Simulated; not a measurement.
C₂H₆ClGa: molecular dynamics (part 1 of 2)

System: C₂H₆ClGa.
Method: RKS PBE/6-31G*.

The geometry comes from this level: PBE0-D4/def2-TZVP.

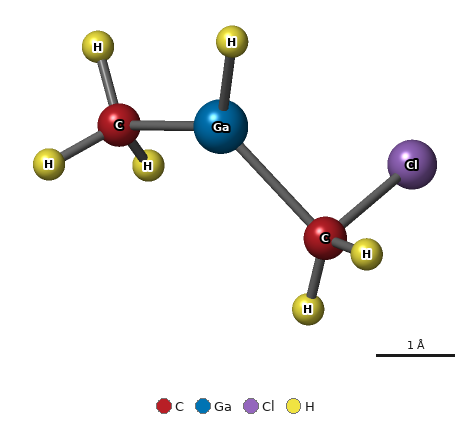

Figure 1. The input geometry (ball-and-stick view, seen at a tilt). Sticks mark near contacts.

### The input
```yaml
crystal:
  periodic: [false, false, false]
  atoms:
    - {symbol: C, position_ang: [-0.981689, 1.395323, -0.036382]}
    - {symbol: Ga, position_ang: [0.653901, 0.341570, -0.291334]}
    - {symbol: C, position_ang: [0.715649, -1.485792, 0.482719]}
    - {symbol: Cl, position_ang: [-0.028838, -2.216547, -1.008491]}
    - {symbol: H, position_ang: [-1.188265, 2.036979, -0.894012]}
    - {symbol: H, position_ang: [-0.868280, 2.039867, 0.840796]}
    - {symbol: H, position_ang: [-1.840559, 0.744529, 0.136634]}
    - {symbol: H, position_ang: [1.887342, 0.780203, -1.154631]}
    - {symbol: H, position_ang: [1.681921, -1.965067, 0.616737]}
    - {symbol: H, position_ang: [0.051917, -1.722164, 1.310965]}
basis:
  gaussian: {orbitals: "6-31G*"}
hamiltonian: {xc: {name: PBE}}
md: {timestep: 1 fs, n_steps: 50, ensemble: nve, temperature: 700, initial_velocities: maxwell_boltzmann, seed: 300}
```

Machine: 4 threads of Arm Neoverse V2, 23 GiB of memory available, shared host.

Launched with:
```bash
dft run in.yaml --threads 4 --pin off --events-out ev --progress --plain --max-ram 10444MiB
```

### The program's output
```
Functional definition: PBE
  name "PBE"
  cite "Perdew, Burke & Ernzerhof, Phys. Rev. Lett. 77, 3865 (1996) doi:10.1103/PhysRevLett.77.3865"
  parent pbe
  parameter kappa = 0.804
  parameter beta = 0.06672455060314922
  exchange = pbe_x(kappa = kappa, mu = beta*pi^2/3)
  correlation = pbe_c(beta = beta)
1221 factors; their error is unknown
mean field evaluation 1: about -67037.1770 eV, gradient 7.1e1 eV
mean field evaluation 2: about -67018.8270 eV, gradient 1.1e2 eV
mean field evaluation 4: about -67048.1003 eV, gradient 4.6e0 eV
mean field evaluation 8: about -67048.1553 eV, gradient 1.3e-1 eV
mean field evaluation 16: about -67048.1077 eV, gradient 1.6e-4 eV
mean field -67048.10772486 eV, -2463.9725120488 hartree, gradient 6.8e-5 eV, S^2 0.000000; 0 other end points of the search recorded, 0 dependent functions left out
the calculation of the forces begins
reference -67048.10776664 eV, -2463.9725135842 hartree; 33, 33 occupied and 63, 63 virtual orbitals, 1221 factors
md step     0: t =     0.00 fs  T =   700.0 K  F+E_penalty+E_count = -67048.10772486 eV  E_kin = 0.723856 eV  conserved = -67047.38386886 eV  (26 SCF iters)
these checks for a lower state are left out or cut short: starts, cluster_reference, orbital_swaps, neighbouring_geometries, increment
1221 factors; their error is unknown
mean field -67048.06153377 eV, -2463.9708145578 hartree, gradient 1.0e-5 eV, S^2 0.000000; 0 other end points of the search recorded, 0 dependent functions left out
the calculation of the forces begins
reference -67048.06157560 eV, -2463.9708160950 hartree; 33, 33 occupied and 63, 63 virtual orbitals, 1221 factors
md step     1: t =     1.00 fs  T =   658.4 K  F+E_penalty+E_count = -67048.06153377 eV  E_kin = 0.680832 eV  conserved = -67047.38070203 eV  (29 SCF iters)
[... from here on the SCF iterations and repeated set-up lines of each step are left out, up to the last step ...]
md step     2: t =     2.00 fs  T =   594.1 K  F+E_penalty+E_count = -67047.99096957 eV  E_kin = 0.614320 eV  conserved = -67047.37664929 eV  (30 SCF iters)
md step     3: t =     3.00 fs  T =   556.9 K  F+E_penalty+E_count = -67047.95410462 eV  E_kin = 0.575862 eV  conserved = -67047.37824267 eV  (29 SCF iters)
md step     4: t =     4.00 fs  T =   531.5 K  F+E_penalty+E_count = -67047.93129536 eV  E_kin = 0.549621 eV  conserved = -67047.38167391 eV  (31 SCF iters)
md step     5: t =     5.00 fs  T =   476.5 K  F+E_penalty+E_count = -67047.87381838 eV  E_kin = 0.492750 eV  conserved = -67047.38106841 eV  (30 SCF iters)
md step     6: t =     6.00 fs  T =   395.6 K  F+E_penalty+E_count = -67047.78698120 eV  E_kin = 0.409084 eV  conserved = -67047.37789761 eV  (30 SCF iters)
md step     7: t =     7.00 fs  T =   329.7 K  F+E_penalty+E_count = -67047.71650807 eV  E_kin = 0.340897 eV  conserved = -67047.37561065 eV  (30 SCF iters)
md step     8: t =     8.00 fs  T =   311.3 K  F+E_penalty+E_count = -67047.69760489 eV  E_kin = 0.321890 eV  conserved = -67047.37571464 eV  (31 SCF iters)
md step     9: t =     9.00 fs  T =   338.6 K  F+E_penalty+E_count = -67047.72841821 eV  E_kin = 0.350124 eV  conserved = -67047.37829404 eV  (30 SCF iters)
md step    10: t =    10.00 fs  T =   374.5 K  F+E_penalty+E_count = -67047.76894844 eV  E_kin = 0.387229 eV  conserved = -67047.38171965 eV  (30 SCF iters)
md step    11: t =    11.00 fs  T =   375.3 K  F+E_penalty+E_count = -67047.76994406 eV  E_kin = 0.388092 eV  conserved = -67047.38185196 eV  (30 SCF iters)
md step    12: t =    12.00 fs  T =   343.6 K  F+E_penalty+E_count = -67047.73276949 eV  E_kin = 0.355323 eV  conserved = -67047.37744639 eV  (30 SCF iters)
md step    13: t =    13.00 fs  T =   332.2 K  F+E_penalty+E_count = -67047.71923310 eV  E_kin = 0.343555 eV  conserved = -67047.37567820 eV  (30 SCF iters)
md step    14: t =    14.00 fs  T =   361.8 K  F+E_penalty+E_count = -67047.75368613 eV  E_kin = 0.374143 eV  conserved = -67047.37954272 eV  (29 SCF iters)
md step    15: t =    15.00 fs  T =   388.5 K  F+E_penalty+E_count = -67047.78374565 eV  E_kin = 0.401786 eV  conserved = -67047.38196001 eV  (30 SCF iters)
md step    16: t =    16.00 fs  T =   379.4 K  F+E_penalty+E_count = -67047.77249590 eV  E_kin = 0.392287 eV  conserved = -67047.38020867 eV  (30 SCF iters)
md step    17: t =    17.00 fs  T =   353.3 K  F+E_penalty+E_count = -67047.74276932 eV  E_kin = 0.365296 eV  conserved = -67047.37747328 eV  (29 SCF iters)
md step    18: t =    18.00 fs  T =   347.3 K  F+E_penalty+E_count = -67047.73554246 eV  E_kin = 0.359179 eV  conserved = -67047.37636346 eV  (30 SCF iters)
md step    19: t =    19.00 fs  T =   377.7 K  F+E_penalty+E_count = -67047.76811293 eV  E_kin = 0.390565 eV  conserved = -67047.37754768 eV  (30 SCF iters)
md step    20: t =    20.00 fs  T =   426.3 K  F+E_penalty+E_count = -67047.82133005 eV  E_kin = 0.440855 eV  conserved = -67047.38047499 eV  (31 SCF iters)
md step    21: t =    21.00 fs  T =   452.2 K  F+E_penalty+E_count = -67047.85028676 eV  E_kin = 0.467578 eV  conserved = -67047.38270834 eV  (30 SCF iters)
md step    22: t =    22.00 fs  T =   429.4 K  F+E_penalty+E_count = -67047.82465326 eV  E_kin = 0.444079 eV  conserved = -67047.38057405 eV  (30 SCF iters)
md step    23: t =    23.00 fs  T =   389.7 K  F+E_penalty+E_count = -67047.77857795 eV  E_kin = 0.402930 eV  conserved = -67047.37564751 eV  (29 SCF iters)
md step    24: t =    24.00 fs  T =   392.4 K  F+E_penalty+E_count = -67047.78129555 eV  E_kin = 0.405764 eV  conserved = -67047.37553140 eV  (30 SCF iters)
md step    25: t =    25.00 fs  T =   439.9 K  F+E_penalty+E_count = -67047.83482786 eV  E_kin = 0.454855 eV  conserved = -67047.37997293 eV  (29 SCF iters)
md step    26: t =    26.00 fs  T =   478.0 K  F+E_penalty+E_count = -67047.87626425 eV  E_kin = 0.494259 eV  conserved = -67047.38200549 eV  (30 SCF iters)
md step    27: t =    27.00 fs  T =   476.3 K  F+E_penalty+E_count = -67047.87279659 eV  E_kin = 0.492560 eV  conserved = -67047.38023640 eV  (29 SCF iters)
md step    28: t =    28.00 fs  T =   455.2 K  F+E_penalty+E_count = -67047.84831256 eV  E_kin = 0.470711 eV  conserved = -67047.37760146 eV  (30 SCF iters)
md step    29: t =    29.00 fs  T =   451.1 K  F+E_penalty+E_count = -67047.84290968 eV  E_kin = 0.466484 eV  conserved = -67047.37642585 eV  (30 SCF iters)
md step    30: t =    30.00 fs  T =   480.9 K  F+E_penalty+E_count = -67047.87488838 eV  E_kin = 0.497272 eV  conserved = -67047.37761625 eV  (30 SCF iters)
md step    31: t =    31.00 fs  T =   526.5 K  F+E_penalty+E_count = -67047.92516947 eV  E_kin = 0.544459 eV  conserved = -67047.38071047 eV  (30 SCF iters)
md step    32: t =    32.00 fs  T =   545.8 K  F+E_penalty+E_count = -67047.94714141 eV  E_kin = 0.564352 eV  conserved = -67047.38278982 eV  (30 SCF iters)
md step    33: t =    33.00 fs  T =   515.0 K  F+E_penalty+E_count = -67047.91280404 eV  E_kin = 0.532512 eV  conserved = -67047.38029251 eV  (30 SCF iters)
md step    34: t =    34.00 fs  T =   467.4 K  F+E_penalty+E_count = -67047.85945293 eV  E_kin = 0.483354 eV  conserved = -67047.37609872 eV  (30 SCF iters)
md step    35: t =    35.00 fs  T =   452.3 K  F+E_penalty+E_count = -67047.84476866 eV  E_kin = 0.467691 eV  conserved = -67047.37707781 eV  (30 SCF iters)
md step    36: t =    36.00 fs  T =   458.9 K  F+E_penalty+E_count = -67047.85570157 eV  E_kin = 0.474542 eV  conserved = -67047.38115990 eV  (30 SCF iters)
md step    37: t =    37.00 fs  T =   437.4 K  F+E_penalty+E_count = -67047.83438183 eV  E_kin = 0.452298 eV  conserved = -67047.38208396 eV  (29 SCF iters)
md step    38: t =    38.00 fs  T =   373.4 K  F+E_penalty+E_count = -67047.76542641 eV  E_kin = 0.386104 eV  conserved = -67047.37932266 eV  (29 SCF iters)
md step    39: t =    39.00 fs  T =   302.7 K  F+E_penalty+E_count = -67047.68901619 eV  E_kin = 0.313021 eV  conserved = -67047.37599498 eV  (30 SCF iters)
md step    40: t =    40.00 fs  T =   271.9 K  F+E_penalty+E_count = -67047.65592247 eV  E_kin = 0.281154 eV  conserved = -67047.37476812 eV  (30 SCF iters)
md step    41: t =    41.00 fs  T =   297.9 K  F+E_penalty+E_count = -67047.68477160 eV  E_kin = 0.308068 eV  conserved = -67047.37670323 eV  (29 SCF iters)
md step    42: t =    42.00 fs  T =   353.2 K  F+E_penalty+E_count = -67047.74573614 eV  E_kin = 0.365192 eV  conserved = -67047.38054463 eV  (30 SCF iters)
md step    43: t =    43.00 fs  T =   387.2 K  F+E_penalty+E_count = -67047.78277386 eV  E_kin = 0.400408 eV  conserved = -67047.38236605 eV  (29 SCF iters)
md step    44: t =    44.00 fs  T =   380.2 K  F+E_penalty+E_count = -67047.77270133 eV  E_kin = 0.393179 eV  conserved = -67047.37952259 eV  (30 SCF iters)
md step    45: t =    45.00 fs  T =   369.0 K  F+E_penalty+E_count = -67047.75801416 eV  E_kin = 0.381614 eV  conserved = -67047.37639975 eV  (30 SCF iters)
md step    46: t =    46.00 fs  T =   391.7 K  F+E_penalty+E_count = -67047.78318979 eV  E_kin = 0.405011 eV  conserved = -67047.37817893 eV  (29 SCF iters)
md step    47: t =    47.00 fs  T =   426.9 K  F+E_penalty+E_count = -67047.82347755 eV  E_kin = 0.441493 eV  conserved = -67047.38198455 eV  (30 SCF iters)
md step    48: t =    48.00 fs  T =   425.9 K  F+E_penalty+E_count = -67047.82296669 eV  E_kin = 0.440380 eV  conserved = -67047.38258715 eV  (30 SCF iters)
md step    49: t =    49.00 fs  T =   377.7 K  F+E_penalty+E_count = -67047.77025914 eV  E_kin = 0.390621 eV  conserved = -67047.37963799 eV  (30 SCF iters)
these checks for a lower state are left out or cut short: starts, cluster_reference, orbital_swaps, neighbouring_geometries, increment
1221 factors; their error is unknown
mean field -67047.70764090 eV, -2463.9578092345 hartree, gradient 1.2e-5 eV, S^2 0.000000; 0 other end points of the search recorded, 0 dependent functions left out
the calculation of the forces begins
reference -67047.70768286 eV, -2463.9578107765 hartree; 33, 33 occupied and 63, 63 virtual orbitals, 1221 factors
1221 factors; their error is unknown
mean field evaluation 416: about -67047.6386 eV, gradient 6.8e0 eV
mean field -67047.70764090 eV, -2463.9578092345 hartree, gradient 1.4e-5 eV, S^2 0.000000; 1 other end points of the search recorded, 0 dependent functions left out
the calculation of the forces begins
reference -67047.70768286 eV, -2463.9578107765 hartree; 33, 33 occupied and 63, 63 virtual orbitals, 1221 factors
md step    50: t =    50.00 fs  T =   320.4 K  F+E_penalty+E_count = -67047.70764090 eV  E_kin = 0.331322 eV  conserved = -67047.37631846 eV  (29 SCF iters)
```

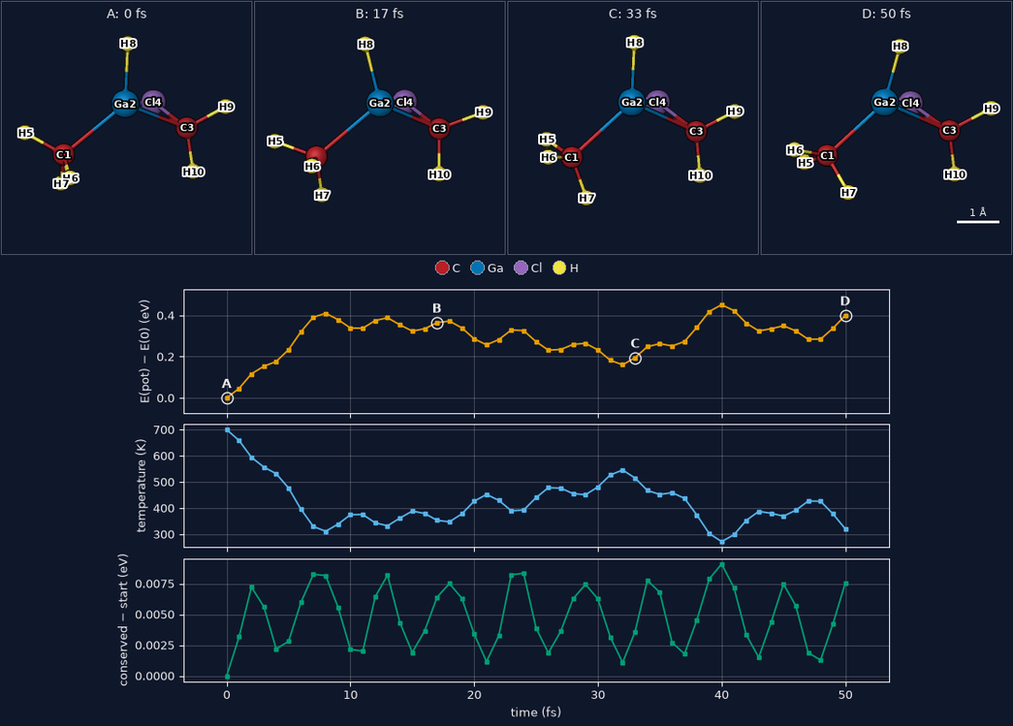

Figure 2. Frames of the molecular dynamics (ball-and-stick, seen at a tilt) above the curves, on which the letters mark them. The trajectory kept here has 51 frames over 50 fs. The temperature starts at 700 K, ranges from 272 to 700 K and averages 418 K over the second half. The potential energy ends 0.400 eV above its first value. The conserved quantity stays within 0.0091 eV. After an unweighted best fit of the last frame on the first, the root-mean-square displacement is 0.69 Å, and H5 has moved furthest (1.24 Å).

The run behind this (10 atoms in its input) took 47 s (wall time) on 4 threads of Arm Neoverse V2. The machine was shared, and the program was a development build.
